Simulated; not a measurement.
# Phonons of Mg2Ge (Fm-3m) against volume, part 2 of 2

Aim: how do the optical modes of Mg2Ge (Fm-3m) move with volume?

DFT LDA, scalar-relativistic, plane waves, PAW; PAW set soft_1.

So far. Step 3 (Tight relaxation): The forces vanish by symmetry and the pressure is 0.004 GPa, within the tolerances set. The cell now holds 20.70 Å³/atom.

The database entry behind the starting cell differs from later determinations by our own check (0.1 to 0.3 % short, probably kX units), so it need not match the best structure at ambient conditions.

## (4) Zone-centre response at rest

Phonons follow from the second derivative of the energy, found here by linear response.

The modes at rest are the reference of the series.

Input file input.yaml:

```yaml
crystal:
  lattice:
    - [0.0, 3.1432951121, 3.1432951121]
    - [3.1432951121, 0.0, 3.1432951121]
    - [3.1432951121, 3.1432951121, 0.0]
  atoms:
    - { symbol: Mg, position: [0.25, 0.25, 0.25] }
    - { symbol: Mg, position: [0.75, 0.75, 0.75] }
    - { symbol: Ge, position: [0.0, 0.0, 0.0] }
kpoints:
  mp_grid: { grid: [12, 12, 12] }
hamiltonian:
  xc: lda
  pseudopotentials: { kind: paw, paw: { folder: soft_1 }, xc_functional: pbe }
scf:
  occupations: { method: gaussian, width: 0.01 }
output:
  eigenvalues: true
phonons:
  method: dfpt
```

Run with:

```
$ dft run input.yaml --threads 4 --pin off --max-ram 10240MiB --backend cpu --events-out ev --progress --plain --runs-dir out
```

Numbers of over 12 decimals in the logs are rounded to 6 here.

What it wrote:

```text
zone centre: on kpoints.mp_grid the ground state, and the responses unless they are solved on pairs of k-points, stand on 163 of the mesh's 1728 k-points, reduced under 8 symmetry operations, with k and −k counted as one. Each operation leaves every solved displacement unchanged or reverses it
[...]
Crystal: 3 atoms, lattice volume = 62.113 Å³
Basis set: ecut = 420 eV, 1243 PW (Γ), exchange–correlation on 60×60×60 points (8 copies of the dense FFT grid, shifted against one another)
Bands: 21, of which v1, the nominal top of the filled ones, is band 17 counted from 1 (16 counted from 0)
Symmetry: 48 space group operations
k-points: 163 of 1728 (irreducible under 8 space group operations, time reversal used)
[...]
SCF iter   1: F=—  HF=-8020.017993 eV  |F-HF|=—  |Δ(HF+E_count)|=         —  Δρ=3.28e-2  dr2=5.95e-1  ethr=3.10e-3  ⟨swp⟩=6.1  Hψ=15684  notcnv=0
[...]
SCF iter   9: F=-8019.871922 eV  HF=-8019.871922 eV  |F-HF|=2.73e-12  |Δ(HF+E_count)|=  2.91e-11  Δρ=2.99e-8  dr2=2.37e-13  ethr=1.00e-12  ⟨swp⟩=6.0  Hψ=15263  notcnv=0
the search or the solves at the SCF's close seem to have found levels that the self-consistency loop had missed (the run counts 2). By its estimate they hold under 1e-12 electrons; where the run keeps them, the occupations were computed again with them
SCF 1 converged in 9 iterations: F = -8019.871922 eV  dr2 = 2.37e-13
[...]
DFPT response loops at Γ: preconditioner auto → Resta (q_TF=auto, 2.468 Å⁻¹)  ε∞=24.4 (no band partly filled); β = 1.00, the filter's whole step (`scf.mixing.beta` (0.50) is not read by the response loops at its default; to damp them type it under 1.00, their step now; it binds the ground state too); Broyden in place of MSR1
SCF converged after 9 iterations
Free energy (F): -8019.871922 eV
[...]
Internal energy: -8019.871922 eV  (E = F + TS)
E sigma→0 (E₀):  -8019.871922 eV
Fermi energy:    7.114964 eV
[...]
--- Band table (eV; the first three rows and the last of 163) ---
  k-point 0: bands = [... 13 lower, -2.9144, 7.0645, 7.0645, 7.0645, 8.2236, 9.9610, 9.9610, 9.9610]
  k-point 1: bands = [... 13 lower, -2.8536, 6.2808, 6.9871, 6.9871, 8.7016, 10.1024, 10.1024, 10.1332]
  k-point 2: bands = [... 13 lower, -2.6762, 5.1109, 6.8071, 6.8071, 8.7816, 10.3756, 10.3756, 10.9501]
  k-point 162: bands = [... 13 lower, -1.0980, 3.2921, 3.2921, 4.2735, 9.8721, 10.8976, 10.9545, 10.9545]
--- Phonons (Γ-DFPT): 2 representative perturbations + reference, on 163 of 1728 k-points (Σ response iterations 6) ---
  k mesh reduced under 8 symmetry operations, with k and −k counted as one. Each operation leaves every solved displacement unchanged or reverses it
  ASR residual: 2.119e-5 → 0.000e0 eV/Å²; symmetrization residual: 1.114e-6 eV/Å²
  ASR residual per site (eV/Å²): 2.12e-5 2.12e-5 1.44e-5
  Γ frequencies (cm⁻¹): 0.00 0.00 0.00 221.81 221.81 221.81 260.48 260.48 260.48
  non-analytic LO–TO correction: not included (Born effective charges unavailable; polar crystals: no LO–TO splitting at Γ)
```

Wall time 12 s (4 threads of AMD EPYC 7B13 (Zen 3), shared host); peak memory 0.88 GiB.

The column dr2 measures how far the density is from self-consistency, as an energy; F and HF (Harris–Foulkes) agree once it is small.

Numbers from this step:

```
sum-rule residual before enforcement                    : 2.12e-5 eV/Å²
point group                                             : m-3m
highest optical mode at the zone centre (no LO-TO term) : 260.5 cm⁻¹
lowest optical zone-centre mode                         : 221.8 cm⁻¹
```

Without the LO-TO term. Patterns of degenerate modes are one choice out of their space. The modes at Γ (shares of kinetic energy by element, %):

```tsv
mode	frequency (cm⁻¹)	symmetry	Mg %	Ge %
1	0.0	acoustic	40	60
2	0.0	acoustic	40	60
3	0.0	acoustic	40	60
4	221.8	T1u	60	40
5	221.8	T1u	60	40
6	221.8	T1u	60	40
7	260.5	T2g	100	0
8	260.5	T2g	100	0
9	260.5	T2g	100	0
```

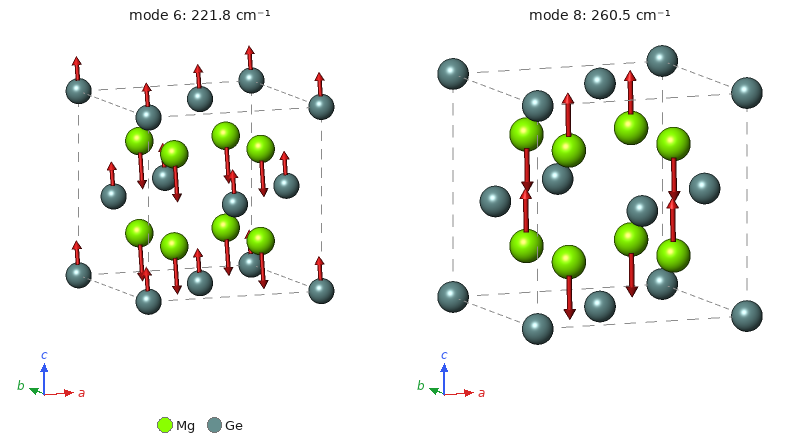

Displacement patterns of modes 6 and 8 at Γ; arrows are exaggerated. Some periodic images of atoms are drawn too.

Before it was imposed, the acoustic sum rule was missed by 2.1e-5 eV/Å². Small misses are needed for a sound result but don't prove that mesh and cutoff are converged. The lowest optical mode is real, 222 cm⁻¹.

## (5) Ground state of a member: 0.96 times the volume at rest

The cell is set to 0.96 times the volume at rest; symmetry leaves nothing else free, so this is a single point.

input.yaml, the sections that differ from step 4:

```yaml
crystal:
  lattice:
    - [0.0, 3.1008129435, 3.1008129435]
    - [3.1008129435, 0.0, 3.1008129435]
    - [3.1008129435, 3.1008129435, 0.0]
  atoms:
    - { symbol: Mg, position: [0.25, 0.25, 0.25] }
    - { symbol: Mg, position: [0.75, 0.75, 0.75] }
    - { symbol: Ge, position: [0.0, 0.0, 0.0] }
output:
  forces: true
  stress: true
  eigenvalues: true
# kpoints, hamiltonian, scf: as in step 4
# phonons: removed
```

What it wrote:

```text
[...]
Crystal: 3 atoms, lattice volume = 59.629 Å³
Basis set: ecut = 420 eV, 1211 PW (Γ)
Bands: 21, of which v1, the nominal top of the filled ones, is band 17 counted from 1 (16 counted from 0)
Symmetry: 48 space group operations
[...]
k-points: 72 of 1728
[...]
SCF iter   1: F=—  HF=-8020.009078 eV  |F-HF|=—  |Δ(HF+E_count)|=         —  Δρ=3.42e-2  dr2=6.16e-1  ethr=3.10e-3  ⟨swp⟩=6.1  Hψ=6984  notcnv=0
[...]
SCF iter   7: F=-8019.853152 eV  HF=-8019.853152 eV  |F-HF|=3.52e-8  |Δ(HF+E_count)|=   1.23e-6  Δρ=6.55e-6  dr2=2.33e-8  ethr=2.94e-10  ⟨swp⟩=3.4  Hψ=6380  notcnv=0
[...]
SCF 1 converged in 7 iterations: F = -8019.853152 eV  dr2 = 2.33e-8
[...]
SCF converged after 7 iterations
Free energy (F): -8019.853152 eV
[...]
Internal energy: -8019.853152 eV  (E = F + TS)
E sigma→0 (E₀):  -8019.853152 eV
Fermi energy:    7.497482 eV
[...]
--- Stress (GPa, compression-positive) ---
        2.502720      -0.000000       0.000000
       -0.000000       2.502720      -0.000000
        0.000000       0.000000       2.502720
  P = ⅓ Tr σ = 2.5027 GPa (25.027 kbar)
--- Band table (eV; the first three rows and the last of 72) ---
  k-point 0: bands = [... 13 lower, -2.6960, 7.4671, 7.4671, 7.4671, 8.8655, 10.4538, 10.4538, 10.4538]
  k-point 1: bands = [... 13 lower, -2.6324, 6.6973, 7.3884, 7.3884, 9.3117, 10.5992, 10.5992, 10.6568]
  k-point 2: bands = [... 13 lower, -2.4466, 5.4990, 7.2051, 7.2051, 9.3648, 10.8764, 10.8764, 11.5454]
  k-point 71: bands = [... 13 lower, -0.7703, 3.6113, 3.6113, 4.5803, 10.3025, 11.4320, 11.5100, 11.5100]
```

It took 1.4 s on 4 threads; peak memory 0.44 GiB.

This step gave:

```
pressure          : 2.503 GPa
volume per atom   : 19.88 Å³
gap on the k-mesh : 0.06078 eV
```

The forces vanish by symmetry, at a pressure of 2.50 GPa.

## (6) Modes of this member: 0.96 times the volume at rest

The zone-centre modes follow for 0.96 times the volume at rest.

input.yaml: that of step 5 with these lines changed.

```diff
@@ -17,4 +17,4 @@
 output:
-  forces: true
-  stress: true
   eigenvalues: true
+phonons:
+  method: dfpt
```

What it wrote:

```text
[...]
Crystal: 3 atoms, lattice volume = 59.629 Å³
Basis set: ecut = 420 eV, 1211 PW (Γ), exchange–correlation on 60×60×60 points (8 copies of the dense FFT grid, shifted against one another)
Bands: 21, of which v1, the nominal top of the filled ones, is band 17 counted from 1 (16 counted from 0)
Symmetry: 48 space group operations
k-points: 163 of 1728 (irreducible under 8 space group operations, time reversal used)
[...]
SCF iter   1: F=—  HF=-8020.009073 eV  |F-HF|=—  |Δ(HF+E_count)|=         —  Δρ=3.42e-2  dr2=6.16e-1  ethr=3.10e-3  ⟨swp⟩=6.1  Hψ=15832  notcnv=0
[...]
SCF iter  10: F=-8019.853153 eV  HF=-8019.853153 eV  |F-HF|=5.46e-12  |Δ(HF+E_count)|=  2.46e-11  Δρ=1.33e-7  dr2=3.26e-12  ethr=1.00e-12  ⟨swp⟩=5.1  Hψ=14838  notcnv=0
[...]
SCF 1 converged in 10 iterations: F = -8019.853153 eV  dr2 = 3.26e-12
[...]
SCF converged after 10 iterations
Free energy (F): -8019.853153 eV
[...]
Internal energy: -8019.853153 eV  (E = F + TS)
E sigma→0 (E₀):  -8019.853153 eV
Fermi energy:    7.497444 eV
[...]
--- Band table (eV; the first three rows and the last of 163) ---
  k-point 0: bands = [... 13 lower, -2.6960, 7.4670, 7.4670, 7.4670, 8.8655, 10.4538, 10.4538, 10.4538]
  k-point 1: bands = [... 13 lower, -2.6325, 6.6972, 7.3883, 7.3883, 9.3116, 10.5992, 10.5992, 10.6568]
  k-point 2: bands = [... 13 lower, -2.4467, 5.4989, 7.2051, 7.2051, 9.3647, 10.8764, 10.8764, 11.5454]
  k-point 162: bands = [... 13 lower, -0.7704, 3.6113, 3.6113, 4.5803, 10.3024, 11.4320, 11.5100, 11.5100]
[...]
ASR residual: 1.502e-4 → 0.000e0 eV/Å²; symmetrization residual: 1.902e-6 eV/Å²
  ASR residual per site (eV/Å²): 1.50e-4 1.50e-4 1.44e-5
  Γ frequencies (cm⁻¹): 0.00 0.00 0.00 238.26 238.26 238.26 274.95 274.95 274.95
[...]
```

Elapsed: 11 s, on 4 threads; peak memory 0.86 GiB; 41 s of CPU time.

This step gave:

* gap on the k-mesh: 0.06086 eV
* sum-rule residual before enforcement: 1.50e-4 eV/Å²
* highest optical mode at the zone centre (no LO-TO term): 274.9 cm⁻¹
* lowest optical zone-centre mode: 238.3 cm⁻¹

Without the LO-TO term. Patterns of degenerate modes are one choice out of their space. Modes at Γ, with each element's share of the kinetic energy:

```tsv
mode	frequency (cm⁻¹)	symmetry	Mg %	Ge %
1	0.0	acoustic	40	60
2	0.0	acoustic	40	60
3	0.0	acoustic	40	60
4	238.3	T1u	60	40
5	238.3	T1u	60	40
6	238.3	T1u	60	40
7	274.9	T2g	100	0
8	274.9	T2g	100	0
9	274.9	T2g	100	0
```

Without the LO-TO term the lowest optical mode is real, 238 cm⁻¹, and the highest lies at 274.9 cm⁻¹.

Between step 4 and this run (volume ratio 0.96) the value for the highest optical mode at the zone centre (no LO-TO term) moves from 260 cm⁻¹ to 275 cm⁻¹ (+6 %).

## (7) Ground state of a member: 1.06 times the volume at rest

The cell is set to 1.06 times the volume at rest; symmetry leaves nothing else free, so this is a single point.

input.yaml, the sections that differ from step 6:

```yaml
crystal:
  lattice:
    - [0.0, 3.204944001, 3.204944001]
    - [3.204944001, 0.0, 3.204944001]
    - [3.204944001, 3.204944001, 0.0]
  atoms:
    - { symbol: Mg, position: [0.25, 0.25, 0.25] }
    - { symbol: Mg, position: [0.75, 0.75, 0.75] }
    - { symbol: Ge, position: [0.0, 0.0, 0.0] }
output:
  forces: true
  stress: true
  eigenvalues: true
# kpoints, hamiltonian, scf: as in step 6
# phonons: removed
```

What it wrote:

```text
[...]
Crystal: 3 atoms, lattice volume = 65.840 Å³
Basis set: ecut = 420 eV, 1243 PW (Γ)
Bands: 21, of which v1, the nominal top of the filled ones, is band 17 counted from 1 (16 counted from 0)
Symmetry: 48 space group operations
[...]
k-points: 72 of 1728
[...]
P = ⅓ Tr σ = -2.8966 GPa (-28.966 kbar)
--- Band table (eV; the first three rows and the last of 72) ---
  k-point 0: bands = [... 13 lower, -3.2116, 6.5153, 6.5153, 6.5153, 7.3445, 9.2904, 9.2904, 9.2904]
  k-point 1: bands = [... 13 lower, -3.1547, 5.7043, 6.4400, 6.4400, 7.8725, 9.4195, 9.4263, 9.4263]
  k-point 2: bands = [... 13 lower, -2.9890, 4.5781, 6.2650, 6.2650, 7.9839, 9.6929, 9.6929, 10.1355]
  k-point 71: bands = [... 13 lower, -1.5453, 2.8593, 2.8593, 3.8576, 9.2834, 10.1625, 10.1925, 10.1925]
[key lines of the parts left out:]
SCF converged after 7 iterations
Free energy (F): -8019.836536 eV
Fermi energy:    6.592184 eV
```

The job ended after 1.2 s (4 threads; peak memory 0.44 GiB).

Numbers from this step:

- pressure: -2.897 GPa
- gap on the k-mesh: 0.1538 eV
- volume per atom: 21.95 Å³

The forces vanish by symmetry, at a pressure of -2.90 GPa.

## (8) Zone-centre modes of the member: 1.06 times the volume at rest

The zone-centre modes follow for 1.06 times the volume at rest.

input.yaml: that of step 7 with these lines changed.

```diff
@@ -17,4 +17,4 @@
 output:
-  forces: true
-  stress: true
   eigenvalues: true
+phonons:
+  method: dfpt
```

What it wrote:

```text
[...]
Crystal: 3 atoms, lattice volume = 65.840 Å³
Basis set: ecut = 420 eV, 1243 PW (Γ), exchange–correlation on 64×64×64 points (8 copies of the dense FFT grid, shifted against one another)
Bands: 21, of which v1, the nominal top of the filled ones, is band 17 counted from 1 (16 counted from 0)
Symmetry: 48 space group operations
k-points: 163 of 1728 (irreducible under 8 space group operations, time reversal used)
[...]
k-point 2: bands = [... 13 lower, -2.9891, 4.5781, 6.2650, 6.2650, 7.9838, 9.6929, 9.6929, 10.1355]
  k-point 162: bands = [... 13 lower, -1.5454, 2.8592, 2.8592, 3.8576, 9.2834, 10.1625, 10.1925, 10.1925]
[...]
ASR residual: 3.000e-5 → 0.000e0 eV/Å²; symmetrization residual: 1.878e-9 eV/Å²
  ASR residual per site (eV/Å²): 3.00e-5 3.00e-5 3.99e-6
  Γ frequencies (cm⁻¹): 0.00 0.00 0.00 198.79 198.79 198.79 240.75 240.75 240.75
[...]
[key lines of the parts left out:]
SCF converged after 9 iterations
Free energy (F): -8019.836536 eV
Fermi energy:    6.592153 eV
```

It took 12 s on 4 threads; peak memory 0.9 GiB; 45 s of CPU time.

This step gave:

```
sum-rule residual before enforcement                    : 3.00e-5 eV/Å²
highest optical mode at the zone centre (no LO-TO term) : 240.8 cm⁻¹
lowest optical zone-centre mode                         : 198.8 cm⁻¹
```

Without the LO-TO term. Patterns of degenerate modes are one choice out of their space. Modes at Γ, with each element's share of the kinetic energy:

```tsv
mode	frequency (cm⁻¹)	symmetry	Mg %	Ge %
1	0.0	acoustic	40	60
2	0.0	acoustic	40	60
3	0.0	acoustic	40	60
4	198.8	T1u	60	40
5	198.8	T1u	60	40
6	198.8	T1u	60	40
7	240.8	T2g	100	0
8	240.8	T2g	100	0
9	240.8	T2g	100	0
```

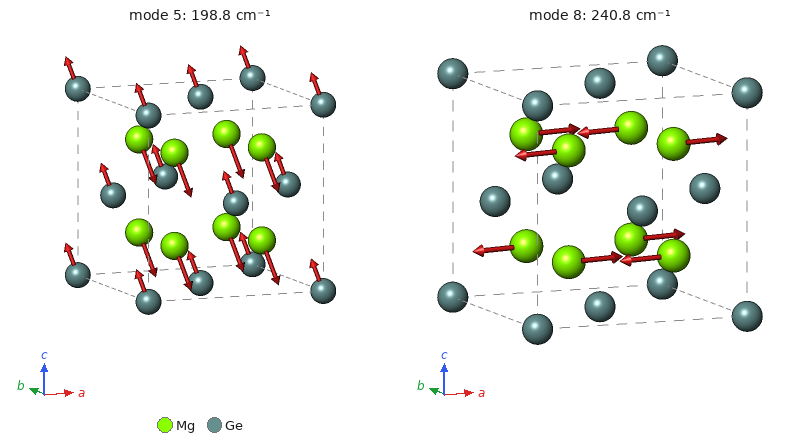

Displacement patterns of modes 5 and 8 at Γ; arrows are exaggerated. Some periodic images of atoms are drawn too.

Without the LO-TO term the lowest optical mode is real, 199 cm⁻¹, and the highest lies at 240.8 cm⁻¹.

Between step 4 and this run (volume ratio 1.06) the value for the highest optical mode at the zone centre (no LO-TO term) moves from 260 cm⁻¹ to 241 cm⁻¹ (-8 %).

## (9) All members side by side

The members are set side by side, also those not shown above.

Each row is one cell with its response, relaxed at fixed volume as far as symmetry leaves anything free; energies are extrapolated to zero smearing, and E0 is that at rest; members with a gap under 0.05 eV are left out; shape and atoms are relaxed in each cell where symmetry leaves them free; all runs use 12×12×12 k points and Gaussian smearing of 0.01 eV. State of the crystal along the series:

```tsv
volume ratio	V (Å³/atom)	pressure (GPa)	E - E0 (meV/atom)	gap on mesh (eV)
0.96	19.88	2.503	6.256	0.06078
0.98	20.29	1.189	1.515	0.08148
0.99	20.5	0.5814	0.375	0.0914
1	20.7	0.004245	0	0.101
1.02	21.12	-1.064	1.393	0.1195
1.04	21.53	-2.028	5.411	0.137
1.06	21.95	-2.897	11.79	0.1537
```

Each mode is tracked from rest by its pattern, and modes that stay within 0.3 cm⁻¹ of each other stand once; members with a gap under 0.05 eV are left out; shape and atoms are relaxed in each cell where symmetry leaves them free; all runs use 12×12×12 k points and Gaussian smearing of 0.01 eV. Optical modes along the series:

```tsv
V (Å³/atom)	mode 4 T1u (cm⁻¹)	mode 7 T2g (cm⁻¹)
19.88	238.3	274.9
20.29	229.9	267.6
20.5	225.8	264
20.7	221.8	260.5
21.12	213.9	253.7
21.53	206.3	247.1
21.95	198.8	240.8
```

From cubic fits (parabolas where under five rows exist) of ln ω and P against ln V through the rows within about 4 % of rest: γ = −d ln ω / d ln V and dω/dP = γ ω / B. Slopes at rest:

```tsv
mode	fitted frequency at rest (cm⁻¹)	Grüneisen parameter γ	dω/dP (cm⁻¹/GPa)
mode 4 T1u	221.8	1.8	7.1
mode 7 T2g	260.5	1.33	6.19
```

## (10) Outcome

```yaml
members: 7
highest_optical_mode_at_the_zone_centre_no_lo_to_term_at_rest: 260.5 cm⁻¹
bulk_modulus_at_rest: 56.2 GPa
mode_4_t1u_gamma: 1.80
mode_7_t2g_gamma: 1.33
```

What this shows: The series spans -2.9 to 2.5 GPa, and the slope at rest gives a bulk modulus of 56 GPa. Among the modes in the table of slopes γ runs from 1.33 (mode 7 T2g) to 1.80 (mode 4 T1u). One k mesh and one cutoff serve the ground states and modes of all volumes. At volume ratio 0.9, 0.92 and 0.94 the gap on the mesh is under 0.05 eV, where mesh and smearing no longer suit, so these members are left out. These are harmonic frequencies at zero temperature: anharmonic shifts, linewidths and thermal expansion are left out. The PAW files were made for PBE; the program adapts parts of them to the functional of the run, but their partial waves stay those of PBE, an approximation that was not tested in this session. Only the zone centre was solved, so an instability at another wavevector cannot show here.

[Logs are printed without paths, hosts, clocks, repeated set-up lines and the standing remarks that a program may print on its own settings, such as how far it seeks lower states.]

[Hosts, paths, dates, database ids (printed as entryN), source tags and the programs' standing remarks are cut or masked in the printed files.]
